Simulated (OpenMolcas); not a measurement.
# Os⁶⁺ among point charges: CASSCF and CASPT2 levels and susceptibility

Aim: the splitting of the states of Os⁶⁺ in the field of 5 point charges, its lowest levels with spin-orbit coupling and its magnetic susceptibility.

Method: state-averaged CASSCF and CASPT2, spin-orbit coupling by RASSI with atomic mean-field integrals. Code: OpenMolcas 26.06.

### 1 The atom as given

```
Species                           : Os⁶⁺ (osmium, Z = 76, 70 electrons)
Basis                             : ANO-RCC-VDZP [7s6p4d2f1g], 68 functions
Scalar Hamiltonian                : DKH2, point nucleus
Inactive shells                   : 1s 2s 2p 3s 3p 3d 4s 4p 4d 4f 5s 5p
Active space                      : 2 electrons in 5 orbitals (5d)
Some configurations of this space : 5d²
Orbitals                          : optimised for each spin and parity, averaged over all roots
```

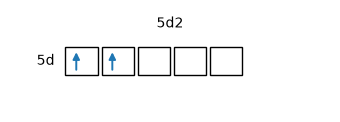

The shells outside the core, filled by Hund's rule for the drawing.

The ion sits among 5 point charges of -1 e arranged as a square pyramid (C4v), 2.15 Å from the ion, with the axial distance 2.644 Å.

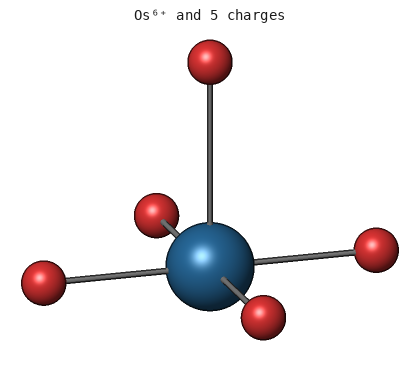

The ion and the point charges (red).

The work runs as a chain of OpenMolcas steps in one folder; each step below is one input file. Labels, J, g values, rates, χT and fits are worked out afterwards by a script from the matrices that RASSI stores.

### 2 GATEWAY and SEWARD: basis and integrals

a.inp

```
&GATEWAY
Coord
1

Os 0.0 0.0 0.0
Basis=ANO-RCC-VDZP
Group=NoSym
NoMove
AngMom=0.0 0.0 0.0
AMFI
XField
5 Angstrom 0
2.150000 0.000000 0.000000 -1.000000
0.000000 2.150000 0.000000 -1.000000
-2.150000 0.000000 0.000000 -1.000000
0.000000 -2.150000 0.000000 -1.000000
0.000000 0.000000 2.644500 -1.000000
&SEWARD
```

The log of the run:

```text
Basis set label: OS.ANO-RCC...7S6P4D2F1G.

      Electronic valence basis set:
      ------------------
      Associated Effective Charge  76.000000 au
      Associated Actual Charge     76.000000 au
      Nuclear Model: Point charge

      Shell  nPrim  nBasis  Cartesian Spherical Contaminant
         s      24       7        X
         p      21       6        X
         d      15       4                 X
         f      11       2                 X
         g       4       1                 X
                  Relativistic Douglas-Kroll-Hess integrals:
                    - DKH order of Hamiltonian: 2
                    - DKH order of Properties : 0
                  Atomic mean-field integrals
```

### 3 CASSCF: triplets, 10 roots

a.inp

```
&RASSCF
FileOrb=start.orb
Symmetry=1
Spin=3
nActEl=2 0 0
Inactive=34
Ras2=5
CIRoot=10 10 1
SDav=10
CIMx=300
Iter=120 100
PrWF=0.3
OrbListing=Nothing
MaxOrb=0
>>> COPY $Project.JobIph JOB001
```

start.orb holds the contracted functions of the basis, ordered by shell, or the orbitals of the step before.

The log of the run:

```text
Wave function specifications:
      -----------------------------

      Number of closed shell electrons          68
      Number of electrons in active shells       2
      Max number of holes in RAS1 space          0
      Max nr of electrons in RAS3 space          0
      Number of inactive orbitals               34
      Number of active orbitals                  5
      Number of secondary orbitals              29
      Spin quantum number                      1.0
      State symmetry                             1
Orbital specifications:
      -----------------------

      Symmetry species                           1
                                                 a
      Frozen orbitals                            0
      Inactive orbitals                         34
      Active orbitals                            5
      RAS1 orbitals                              0
      RAS2 orbitals                              5
      RAS3 orbitals                              0
      Secondary orbitals                        29
      Deleted orbitals                           0
      Number of basis functions                 68
      Number of CSFs                            10
      Number of root(s) required                10
      Iter CI   SX   CI       RASSCF       Energy    max ROT     max BLB   max BLB  Level Ln srch  Step   QN
          iter iter root      energy       change     param      element    value   shift minimum  type update
 Nr of preliminary CI iterations:   1
      Total energies have been shifted. Add               -17000.00 au
        1   1    8    0  -236.32000546    0.00E+00   2.92E-01*  32  42 1  4.62E-01*  0.00   0.00    SX    NO
        2   1    7    0  -236.75101469   -4.31E-01* -2.25E-02   27  56 1 -2.38E-01*  0.00   0.00    SX    NO
        3   1    7    0  -236.77384107   -2.28E-02*  1.79E-02   27  56 1  1.37E-01*  0.00   0.00    SX    NO
        4   1    7    0  -236.78079547   -6.95E-03*  1.32E-02   27  56 1 -8.35E-02*  0.00   0.00    SX    NO
        5   1    7    0  -236.78340637   -2.61E-03*  5.16E-03   27  56 1  5.33E-02*  0.00   0.61    QN   YES
        6   1    6    0  -236.78515836   -1.75E-03*  1.59E-04   27  56 1  1.78E-03*  0.00   1.03    QN   YES
        7   1    5    0  -236.78516025   -1.89E-06*  1.79E-05   27  64 1 -1.10E-04*  0.00   0.99    QN   YES
        8   1    4    0  -236.78516025   -3.55E-09   5.59E-06   27  64 1  5.14E-05   0.00   0.69    QN   YES
      Convergence after  8 iterations
        9   1    4    0  -236.78516025   -9.50E-10   5.59E-06   34  47 1  4.67E-07   0.00   0.69    QN   YES
      Natural orbitals and occupation numbers for root  1
      sym 1:   0.068215   0.931785   0.000000   0.931785   0.068215
      Natural orbitals and occupation numbers for root  2
      sym 1:   0.398215   0.398215   0.601785   0.601785  -0.000000
      Natural orbitals and occupation numbers for root  3
      sym 1:   0.398215   0.601785   0.601785   0.398215  -0.000000
::    RASSCF root number  1 Total energy: -17236.81755462
::    RASSCF root number  2 Total energy: -17236.81293200
::    RASSCF root number  3 Total energy: -17236.81293200
::    RASSCF root number  4 Total energy: -17236.80648237
::    RASSCF root number  5 Total energy: -17236.79822874
::    RASSCF root number  6 Total energy: -17236.79822874
::    RASSCF root number  7 Total energy: -17236.79338631
::    RASSCF root number  8 Total energy: -17236.74766392
::    RASSCF root number  9 Total energy: -17236.74766392
::    RASSCF root number 10 Total energy: -17236.71652991
```

### 4 CASSCF: singlets, 15 roots

a.inp

```
&RASSCF
FileOrb=start.orb
Symmetry=1
Spin=1
nActEl=2 0 0
Inactive=34
Ras2=5
CIRoot=15 15 1
SDav=15
CIMx=300
Iter=120 100
PrWF=0.3
OrbListing=Nothing
MaxOrb=0
>>> COPY $Project.JobIph JOB002
```

The log of the run:

```text
Wave function specifications:
      -----------------------------

      Number of closed shell electrons          68
      Number of electrons in active shells       2
      Max number of holes in RAS1 space          0
      Max nr of electrons in RAS3 space          0
      Number of inactive orbitals               34
      Number of active orbitals                  5
      Number of secondary orbitals              29
      Spin quantum number                      0.0
      State symmetry                             1
Orbital specifications:
      -----------------------

      Symmetry species                           1
                                                 a
      Frozen orbitals                            0
      Inactive orbitals                         34
      Active orbitals                            5
      RAS1 orbitals                              0
      RAS2 orbitals                              5
      RAS3 orbitals                              0
      Secondary orbitals                        29
      Deleted orbitals                           0
      Number of basis functions                 68
      Number of CSFs                            15
      Number of root(s) required                15
      Iter CI   SX   CI       RASSCF       Energy    max ROT     max BLB   max BLB  Level Ln srch  Step   QN
          iter iter root      energy       change     param      element    value   shift minimum  type update
 Nr of preliminary CI iterations:   1
      Total energies have been shifted. Add               -17000.00 au
        1   1    7    0  -236.71936889    0.00E+00  -7.88E-03   35  48 1 -4.57E-03*  0.00   0.00    SX    NO
        2   1    6    0  -236.71952909   -1.60E-04*  1.04E-03   33  45 1 -2.28E-03*  0.00   0.00    SX    NO
        3   1    6    0  -236.71953290   -3.81E-06*  3.28E-04   24  56 1 -1.56E-03*  0.00   0.00    SX    NO
        4   1    6    0  -236.71953385   -9.52E-07*  1.66E-04   24  56 1  9.96E-04*  0.00   0.00    SX    NO
        5   1    5    0  -236.71953423   -3.75E-07*  6.20E-05   24  56 1 -6.34E-04*  0.00   0.61    QN   YES
        6   1    3    0  -236.71953448   -2.50E-07*  6.37E-07   24  64 1  4.50E-07   0.00   1.00    QN   YES
        7   1    2    0  -236.71953448   -2.18E-11   6.91E-08   24  64 1 -2.70E-07   0.00   1.00    QN   YES
      Convergence after  7 iterations
        8   1    2    0  -236.71953448    0.00E+00   6.91E-08   24  64 1  4.31E-08   0.00   1.00    QN   YES
      Natural orbitals and occupation numbers for root  1
      sym 1:   0.328281   0.671719   0.328281   0.671719   0.000000
      Natural orbitals and occupation numbers for root  2
      sym 1:  -0.000000   0.812809   0.187191   0.812809   0.187191
      Natural orbitals and occupation numbers for root  3
      sym 1:   0.290191   0.709809   0.709809   0.290191  -0.000000
::    RASSCF root number  1 Total energy: -17236.76102759
::    RASSCF root number  2 Total energy: -17236.75772962
::    RASSCF root number  3 Total energy: -17236.75024561
::    RASSCF root number  4 Total energy: -17236.75024561
::    RASSCF root number  5 Total energy: -17236.74588559
::    RASSCF root number  6 Total energy: -17236.73488851
::    RASSCF root number  7 Total energy: -17236.73206877
::    RASSCF root number  8 Total energy: -17236.73206877
::    RASSCF root number  9 Total energy: -17236.72848220
::    RASSCF root number 10 Total energy: -17236.71846442
::    RASSCF root number 11 Total energy: -17236.71114260
::    RASSCF root number 12 Total energy: -17236.71114260
::    RASSCF root number 13 Total energy: -17236.68821544
::    RASSCF root number 14 Total energy: -17236.68767430
::    RASSCF root number 15 Total energy: -17236.58373553
```

### 5 State interaction with spin-orbit coupling

a.inp

```
&RASSI
NrOfJobIphs=2 10 15
1 2 3 4 5 6 7 8 9 10
1 2 3 4 5 6 7 8 9 10 11 12 13 14 15
IphNames
JOB001
JOB002
EJob
SpinOrbit
DIPRint=1.0
SOCoupling=1000.0
Subsets=2
Property=9
'ANGMOM' 1 'ANGMOM' 2 'ANGMOM' 3 'MLTPL  1' 1 'MLTPL  1' 2 'MLTPL  1' 3
'AMFI' 1 'AMFI' 2 'AMFI' 3
SOProperty=3
'ANGMOM' 1 'ANGMOM' 2 'ANGMOM' 3
```

The log of the run:

```text
SPIN-FREE ENERGIES:
  (Shifted by EMIN (a.u.) =     -17236.8175546182)

 SF State       Relative EMIN(au)   Rel lowest level(eV)    D:o, cm**(-1)      L_eff

     1             0.0000000000        0.0000000000              0.0000         2.9
     2             0.0046226196        0.1257878871           1014.5477         3.0
     3             0.0046226196        0.1257878871           1014.5477         3.0
     4             0.0110722490        0.3012912428           2430.0778         3.0
     5             0.0193258817        0.5258840316           4241.5408         3.0
     6             0.0193258817        0.5258840316           4241.5408         3.0
     7             0.0241683092        0.6576531954           5304.3307         3.0
    11             0.0565270279        1.5381787883          12406.2486         2.2
    12             0.0598249998        1.6279211763          13130.0698         2.4
    13             0.0673090066        1.8315713755          14772.6194         2.5
    14             0.0673090066        1.8315713755          14772.6194         2.5
     9             0.0698906988        1.9018227999          15339.2354         1.2
     8             0.0698906988        1.9018227999          15339.2354         1.2
    15             0.0716690312        1.9502136894          15729.5342         2.7
    16             0.0826661105        2.2494594635          18143.1141         3.6
    17             0.0854858471        2.3261884042          18761.9748         3.7
    18             0.0854858471        2.3261884042          18761.9748         3.7
    19             0.0890724183        2.4237839793          19549.1362         3.9
    20             0.0990902031        2.6963817885          21747.7858         3.7
    10             0.1010247091        2.7490223786          22172.3608         1.1
    21             0.1064120206        2.8956185943          23354.7390         3.9
    22             0.1064120206        2.8956185943          23354.7390         3.9
    23             0.1293391747        3.5194982386          28386.6677         4.0
    24             0.1298803200        3.5342235536          28505.4354         3.9
    25             0.2338190866        6.3625414781          51317.3578         0.3
     Dipole printing threshold changed to   1.00000000E+00

++ Dipole transition strengths (spin-free states):
   -----------------------------------------------
     for osc. strength at least  1.00000000E+00

  ( Max oscillator strength is only    3.7602896354529221E-006 )
--
Eigenvalues of complex Hamiltonian:
   -----------------------------------
  (Shifted by EMIN (a.u.) =     -17236.8175546182)

 SO State       Relative EMIN(au)   Rel lowest level(eV)    D:o, cm**(-1)     J-value

     1            -0.0572815692        0.0000000000              0.0000         2.0
     2            -0.0522978825        0.1356130240           1093.7928         1.8
     3            -0.0522978825        0.1356130241           1093.7928         1.8
     4            -0.0500845752        0.1958401826           1579.5576         1.0
     5            -0.0459055251        0.3095579299           2496.7531         1.0
     6            -0.0069025101        1.3708840362          11056.9254         2.9
     7            -0.0049088987        1.4251329649          11494.4725         2.8
     8            -0.0049088987        1.4251329649          11494.4725         2.8
     9            -0.0018506499        1.5083521560          12165.6806         2.4
    10             0.0021582213        1.6174390968          13045.5261         2.3
    11             0.0064427810        1.7340279066          13985.8783         1.4
    12             0.0064427810        1.7340279065          13985.8783         1.4
    13             0.0247053291        2.2309771581          17994.0443         3.6
    14             0.0271433185        2.2973182280          18529.1211         3.5
    15             0.0271433185        2.2973182279          18529.1211         3.5
    16             0.0309184063        2.4000435993          19357.6571         3.1
    17             0.0311965775        2.4076130248          19418.7086         1.3
    18             0.0372914928        2.5734641179          20756.3879         2.9
    19             0.0448359539        2.7787593635          22412.2057         2.7
    20             0.0448359539        2.7787593634          22412.2057         2.7
    21             0.0464041143        2.8214311813          22756.3772         1.5
    22             0.0498742875        2.9158594064          23517.9922         1.9
    23             0.0499192565        2.9170830757          23527.8617         1.6
    24             0.0520366310        2.9746997690          23992.5717         2.1
    25             0.0522787005        2.9812868154          24045.6998         2.2
    26             0.0522787005        2.9812868154          24045.6998         2.2
    27             0.0590937005        3.1667324146          25541.4194         1.2
    28             0.0643087181        3.3086402724          26685.9835         2.1
    29             0.0778333777        3.6766650073          29654.3032         1.3
    30             0.0778333777        3.6766650074          29654.3032         1.3
    31             0.0907258216        4.0274862780          32483.8675         3.9
    32             0.0925919519        4.0782662704          32893.4358         3.7
    33             0.0925919519        4.0782662703          32893.4358         3.7
    34             0.0959847619        4.1705893352          33638.0715         3.0
    35             0.0969021880        4.1955537698          33839.4233         3.0
    36             0.1137049377        4.6527798826          37527.2006         1.9
    37             0.1147386623        4.6809089627          37754.0769         2.8
    38             0.1147386623        4.6809089628          37754.0769         2.8
    39             0.1217128170        4.8706853802          39284.7269         2.0
    40             0.1299499275        5.0948285751          41092.5637         2.0
    41             0.1306533771        5.1139704136          41246.9531         2.0
Weights of the five most important spin-orbit-free states for each spin-orbit state.

 SO State  Total energy (au)           Spin-free states, spin, and weights
 -------------------------------------------------------------------------------------------------------
    1        -0.057282       1 1.0  0.3888    2 1.0  0.2431    3 1.0  0.2431   15 0.0  0.0650   16 0.0  0.0196
    2        -0.052298       3 1.0  0.2574    1 1.0  0.2137    4 1.0  0.1920    7 1.0  0.1304    2 1.0  0.0851
    3        -0.052298       2 1.0  0.2574    1 1.0  0.2137    4 1.0  0.1920    7 1.0  0.1304    3 1.0  0.0851
    4        -0.050085       4 1.0  0.2405    6 1.0  0.1780    5 1.0  0.1780    2 1.0  0.1369    3 1.0  0.1369
    5        -0.045906       6 1.0  0.3372    5 1.0  0.3372    7 1.0  0.1728   11 0.0  0.1466   19 0.0  0.0048
    6        -0.006903       3 1.0  0.4751    2 1.0  0.4751    5 1.0  0.0248    6 1.0  0.0248   23 0.0  0.0002
    7        -0.004909       1 1.0  0.5020    4 1.0  0.3329    7 1.0  0.1315    6 1.0  0.0156    5 1.0  0.0069
    8        -0.004909       1 1.0  0.5020    4 1.0  0.3329    7 1.0  0.1315    5 1.0  0.0156    6 1.0  0.0069
    9        -0.001851       2 1.0  0.3790    3 1.0  0.3790    7 1.0  0.1813    6 1.0  0.0269    5 1.0  0.0269
   10         0.002158       5 1.0  0.2893    6 1.0  0.2893    4 1.0  0.2266    3 1.0  0.0956    2 1.0  0.0956
   11         0.006443       6 1.0  0.5998    7 1.0  0.2127    5 1.0  0.0676    3 1.0  0.0667    4 1.0  0.0400
   12         0.006443       5 1.0  0.5998    7 1.0  0.2127    6 1.0  0.0676    2 1.0  0.0667    4 1.0  0.0400
```

These steps took 6.3 s in all on 1 thread, shared host.

States without spin-orbit coupling:

```tsv
state	degeneracy	E (cm-1)	free-ion L (%)
triplet	1	0	F (96)
triplet	2	1015	F (97)
triplet	1	2430	F (100)
triplet	2	4242	F (98)
triplet	1	5304	F (100)
singlet	1	12406	D (94)
singlet	1	13130	D (84)
singlet	2	14773	D (79)
triplet	2	15339	P (95)
singlet	1	15730	D (72)
singlet	1	18143	G (76)
singlet	2	18762	G (83)
singlet	1	19549	G (94)
singlet	1	21748	G (84)
triplet	1	22172	P (96)
singlet	2	23355	G (95)
singlet	1	28387	G (100)
singlet	1	28505	G (96)
singlet	1	51317	S (96)
```

With spin-orbit coupling:

| E (cm-1) | Degeneracy | 2S+1 | g |
| --- | --- | --- | --- |
| 0.0 | 1 | 3 |  |
| 1094 | 2 | 3 | 0.00 0.00 1.73 |
| 1580 | 1 | 3 |  |
| 2497 | 1 | 3 |  |
| 11057 | 1 | 3 |  |
| 11494 | 2 | 3 | 0.00 0.00 1.78 |
| 12166 | 1 | 3 |  |
| 13046 | 1 | 3 |  |
| 13986 | 2 | 3 | 0.00 0.00 6.16 |
| 17994 | 1 | 3 |  |
| 18529 | 2 | 3 | 0.00 0.00 1.99 |
| 19358 | 1 | 3 |  |
| 19419 | 1 | 3 |  |
| 20756 | 1 | 3 |  |
| 22412 | 2 | 3 | 0.00 0.00 6.39 |
| 22756 | 1 | 3 |  |
| 23518 | 1 | 3 |  |
| 23528 | 1 | 3 |  |
| 23993 | 1 | 3 |  |
| 24046 | 2 | 3 | 0.00 0.00 1.23 |
| 25541 | 1 | 3 |  |
| 26686 | 1 | 1 |  |
| 29654 | 2 | 3 | 0.00 0.00 2.94 |
| 32484 | 1 | 1 |  |

Principal g values are given for doublets only; a zero marks a field direction without first-order Zeeman splitting.

Powder χT (cm³ K/mol): 0.00 at 2 K, 0.00 at 5 K, 0.00 at 10 K, 0.01 at 20 K, 0.02 at 50 K, 0.04 at 100 K, 0.06 at 150 K, 0.08 at 200 K, 0.10 at 250 K, 0.12 at 300 K.

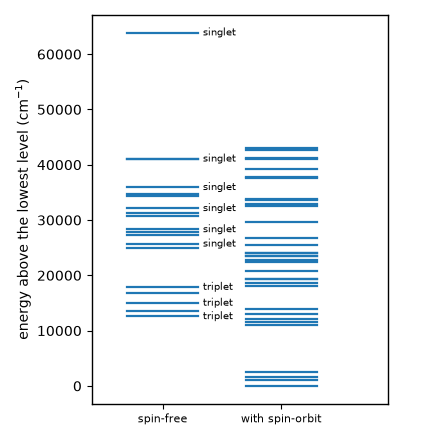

The states in the field without (left) and with (right) spin-orbit coupling.

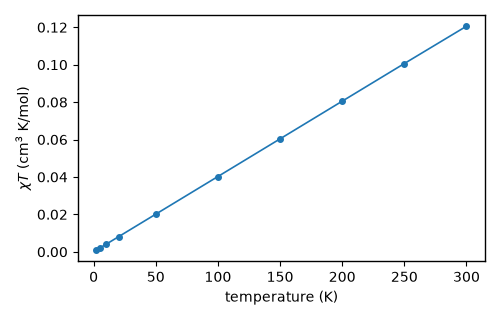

χT against temperature.

Orbitals of the lowest block (energies include the constant potential of the surroundings):

```tsv
shell	space	energy (hartree)	mean occupation	⟨r²⟩ (bohr²)
1s	inactive	-2725.5407	2.000	0.000402
2s	inactive	-481.8275	2.000	0.00656
2p	inactive	-421.6539	6.000	0.00546
3s	inactive	-115.8639	2.000	0.0428
3p	inactive	-97.7662	6.000	0.0435
3d	inactive	-76.6131	10.000	0.0364
4s	inactive	-27.1026	2.000	0.211
4p	inactive	-21.0275	6.000	0.239
4d	inactive	-13.1485	10.000	0.277
4f	inactive	-4.3832	14.000	0.365
5s	inactive	-5.6485	2.000	1.14
5p	inactive	-3.9002	6.000	1.44
5d	RAS2		2.000	2.36
```

(Continued in part 2 of 2.)
